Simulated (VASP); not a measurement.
ELF calculation, with input and output: Ta (part 1 of 2)

System: Ta (4 atoms in the cell).
Method: Kohn-Sham DFT of a periodic cell, r2SCAN, VASP PAW PBE potentials, recommended, no spin polarisation (VASP 6.6.1).

The structure derives from an entry of the Crystallography Open Database.

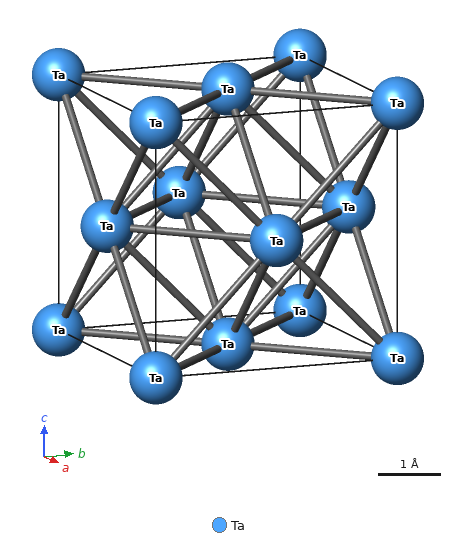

Fig. 1: The structure as given in the input (ball-and-stick view of the cell of the calculation, seen slightly off an axis). Near neighbours in the crystal (not all of them lie inside the picture): Ta has 12 Ta at 2.98 Å.

INCAR
```
SYSTEM = Ta
ALGO = Normal
EDIFF = 1E-6
ENCUT = 520
ISIF = 2
ISMEAR = -5
LASPH = .True.
LCHARG = .True.
LELF = .True.
LMIXTAU = .True.
LREAL = .False.
LWAVE = .False.
METAGGA = R2SCAN
NELM = 80
PREC = Accurate
SIGMA = 0.05
```

KPOINTS
```
k-points
0
Gamma
  6 6 6
  0 0 0
```

POSCAR
```
Ta
 1.0000000000000000
     4.2199999999999998    0.0000000000000000    0.0000000000000000
     0.0000000000000000    4.2199999999999998    0.0000000000000000
     0.0000000000000000    0.0000000000000000    4.2199999999999998
 Ta 
   4
Cartesian
  0.0000000000000000  0.0000000000000000  0.0000000000000000
  0.0000000000000000  2.1099999999999999  2.1099999999999999
  2.1099999999999999  0.0000000000000000  2.1099999999999999
  2.1099999999999999  2.1099999999999999  0.0000000000000000
```

Run on 1 thread of Intel Xeon @ 2.50GHz (Skylake/Cascade Lake), 144 GiB of memory available, shared host.

Command:
```bash
ase convert -i cif -o vasp Ta.cif POSCAR
cat potpaw_PBE.64/Ta_pv/POTCAR > POTCAR
mpirun -np 1 vasp_std > vasp.out
```

OSZICAR
```
N       E                     dE             d eps       ncg     rms          rms(c)
DAV:   1     0.266429068590E+03    0.26643E+03   -0.25931E+04  1040   0.180E+03
DAV:   2    -0.191220476491E+03   -0.45765E+03   -0.45288E+03  1192   0.507E+02
DAV:   3    -0.206319016445E+03   -0.15099E+02   -0.14360E+02  1342   0.792E+01
DAV:   4    -0.206740929556E+03   -0.42191E+00   -0.40129E+00  1278   0.105E+01
DAV:   5    -0.206755660480E+03   -0.14731E-01   -0.12926E-01  1402   0.138E+00    0.262E+01
DAV:   6    -0.193819748491E+03    0.12936E+02   -0.47292E+00  1060   0.222E+01    0.111E+01
DAV:   7    -0.190504524203E+03    0.33152E+01   -0.33297E+00  1146   0.112E+01    0.103E+00
DAV:   8    -0.194495308304E+03   -0.39908E+01   -0.16055E+00  1096   0.965E+00    0.235E+00
DAV:   9    -0.193087393066E+03    0.14079E+01   -0.67573E-01  1058   0.761E+00    0.768E-01
DAV:  10    -0.193333504276E+03   -0.24611E+00   -0.10499E-01  1130   0.271E+00    0.456E-01
DAV:  11    -0.193393081469E+03   -0.59577E-01   -0.85937E-02  1070   0.297E+00    0.217E-01
DAV:  12    -0.193338508092E+03    0.54573E-01   -0.71773E-02  1068   0.240E+00    0.169E-01
DAV:  13    -0.193337138334E+03    0.13698E-02   -0.12494E-03  1308   0.279E-01    0.165E-01
DAV:  14    -0.193337631119E+03   -0.49279E-03   -0.22733E-04  1120   0.157E-01    0.202E-01
DAV:  15    -0.193337046802E+03    0.58432E-03   -0.22436E-03  1118   0.420E-01    0.711E-02
DAV:  16    -0.193337359052E+03   -0.31225E-03   -0.59951E-04  1080   0.221E-01    0.355E-02
DAV:  17    -0.193337370513E+03   -0.11461E-04   -0.50918E-06  1050   0.160E-02    0.343E-02
DAV:  18    -0.193337383477E+03   -0.12964E-04   -0.51778E-06   966   0.148E-02    0.197E-02
DAV:  19    -0.193337389866E+03   -0.63894E-05   -0.45679E-06   916   0.160E-02    0.205E-02
DAV:  20    -0.193337400929E+03   -0.11063E-04   -0.21240E-06   578   0.141E-02    0.861E-03
DAV:  21    -0.193337403636E+03   -0.27070E-05   -0.10439E-06   574   0.991E-03    0.542E-03
DAV:  22    -0.193337406405E+03   -0.27688E-05   -0.33670E-07   574   0.536E-03    0.307E-03
DAV:  23    -0.193337408388E+03   -0.19831E-05   -0.22077E-07   568   0.373E-03    0.824E-04
DAV:  24    -0.193337408457E+03   -0.69253E-07   -0.54039E-08   566   0.173E-03
   1 F= -.19333741E+03 E0= -.19333741E+03  d E =0.000000E+00
```

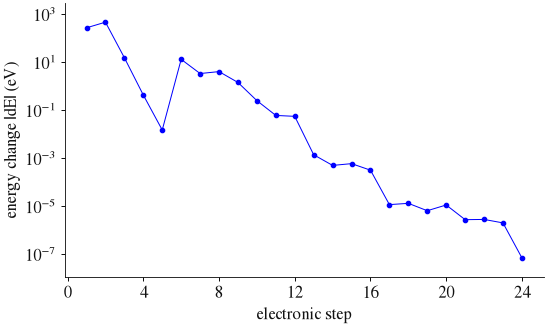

Fig. 2: Convergence of the self-consistent field: energy change |dE| against the electronic step. It takes 24 electronic steps. The density is held fixed in the first few steps, and dE rises again when its update begins.

Parts of OUTCAR
```
SYSTEM = Ta
   EDIFF = 1E-6
   ENCUT = 520
   ISIF = 2
   ISMEAR = -5
   LASPH = .True.
   LREAL = .False.
   METAGGA = R2SCAN
   NELM = 80
   PREC = Accurate

 ion  position               nearest neighbor table
   1  0.000  0.000  0.000-   2 2.98   3 2.98   4 2.98   2 2.98   3 2.98   2 2.98   4 2.98   2 2.98
                             3 2.98   4 2.98   3 2.98   4 2.98
   2  0.000  0.500  0.500-   1 2.98   3 2.98   4 2.98   1 2.98   4 2.98   1 2.98   3 2.98   1 2.98
                             3 2.98   4 2.98   4 2.98   3 2.98
   3  0.500  0.000  0.500-   1 2.98   2 2.98   4 2.98   1 2.98   4 2.98   2 2.98   4 2.98   4 2.98
                             1 2.98   2 2.98   1 2.98   2 2.98
   4  0.500  0.500  0.000-   1 2.98   2 2.98   3 2.98   2 2.98   3 2.98   1 2.98   3 2.98   3 2.98
                             1 2.98   2 2.98   2 2.98   1 2.98

  LATTYP: Found a simple cubic cell.
 ALAT       =     4.2200000000

  Lattice vectors:

 A1 = (   4.2200000000,   0.0000000000,   0.0000000000)
 A2 = (   0.0000000000,   4.2200000000,   0.0000000000)
 A3 = (   0.0000000000,   0.0000000000,   4.2200000000)

Analysis of symmetry for initial positions (statically):
=====================================================================
 Subroutine PRICEL returns following result:

  LATTYP: Found a face centered cubic cell.
 ALAT       =     4.2200000000

  Lattice vectors:

 A1 = (   2.1100000000,  -2.1100000000,   0.0000000000)
 A2 = (   2.1100000000,   0.0000000000,   2.1100000000)
 A3 = (   0.0000000000,  -2.1100000000,   2.1100000000)

   4 primitive cells build up your supercell.

 Routine SETGRP: Setting up the symmetry group for a
 simple cubic supercell.

 Subroutine GETGRP returns: Found 48 space group operations
 (whereof 48 operations were pure point group operations)
 out of a pool of 48 trial point group operations.

The static configuration has the point symmetry O_h .

Analysis of symmetry for dynamics (positions and initial velocities):
=====================================================================
 Subroutine PRICEL returns following result:

  LATTYP: Found a face centered cubic cell.
 ALAT       =     4.2200000000

  Lattice vectors:

 A1 = (   2.1100000000,  -2.1100000000,   0.0000000000)
 A2 = (   2.1100000000,   0.0000000000,   2.1100000000)
 A3 = (   0.0000000000,  -2.1100000000,   2.1100000000)

   4 primitive cells build up your supercell.

 Routine SETGRP: Setting up the symmetry group for a
 simple cubic supercell.

 Subroutine GETGRP returns: Found 48 space group operations
 (whereof 48 operations were pure point group operations)
 out of a pool of 48 trial point group operations.

The dynamic configuration has the point symmetry O_h .

 Subroutine INISYM returns: Found 48 space group operations
 (whereof 48 operations are pure point group operations),
 and found     4 'primitive' translations

----------------------------------------------------------------------------------------

                                     Primitive cell

  volume of cell :      18.7879

  direct lattice vectors                    reciprocal lattice vectors
     2.110000000 -2.110000000  0.000000000     0.236966825 -0.236966825 -0.236966825
     2.110000000  0.000000000  2.110000000     0.236966825  0.236966825  0.236966825
     0.000000000 -2.110000000  2.110000000    -0.236966825 -0.236966825  0.236966825

  length of vectors
     2.983990617  2.983990617  2.983990617     0.410438580  0.410438580  0.410438580

  position of ions in fractional coordinates (direct lattice)
     0.000000000  0.000000000  0.000000000

  ion indices of the primitive-cell ions
   primitive index   ion index
                 1           1

----------------------------------------------------------------------------------------

 KPOINTS: k-points

Automatic generation of k-mesh.
 Grid dimensions read from file:
 generate k-points for:    6    6    6

 Generating k-lattice:

  Cartesian coordinates                     Fractional coordinates (reciprocal lattice)
     0.039494471  0.000000000  0.000000000     0.166666667  0.000000000  0.000000000
     0.000000000  0.039494471  0.000000000     0.000000000  0.166666667  0.000000000
     0.000000000  0.000000000  0.039494471     0.000000000  0.000000000  0.166666667

  Length of vectors
     0.039494471  0.039494471  0.039494471

  Shift w.r.t. Gamma in fractional coordinates (k-lattice)
     0.000000000  0.000000000  0.000000000

 TETIRR: Found    104 inequivalent tetrahedra from     1296

 Subroutine IBZKPT returns following result:
 ===========================================

 Found     20 irreducible k-points:

 Following reciprocal coordinates:
            Coordinates               Weight
  0.000000  0.000000  0.000000      1.000000
  0.166667  0.000000  0.000000      6.000000
  0.333333  0.000000  0.000000      6.000000
  0.500000  0.000000  0.000000      3.000000
  0.166667  0.166667  0.000000     12.000000
  0.333333  0.166667  0.000000     24.000000
  0.500000  0.166667  0.000000     12.000000
  0.333333  0.333333  0.000000     12.000000
  0.500000  0.333333  0.000000     12.000000
  0.500000  0.500000  0.000000      3.000000
  0.166667  0.166667  0.166667      8.000000
  0.333333  0.166667  0.166667     24.000000
  0.500000  0.166667  0.166667     12.000000
  0.333333  0.333333  0.166667     24.000000
  0.500000  0.333333  0.166667     24.000000
  0.500000  0.500000  0.166667      6.000000
  0.333333  0.333333  0.333333      8.000000
  0.500000  0.333333  0.333333     12.000000
  0.500000  0.500000  0.333333      6.000000
  0.500000  0.500000  0.500000      1.000000
```
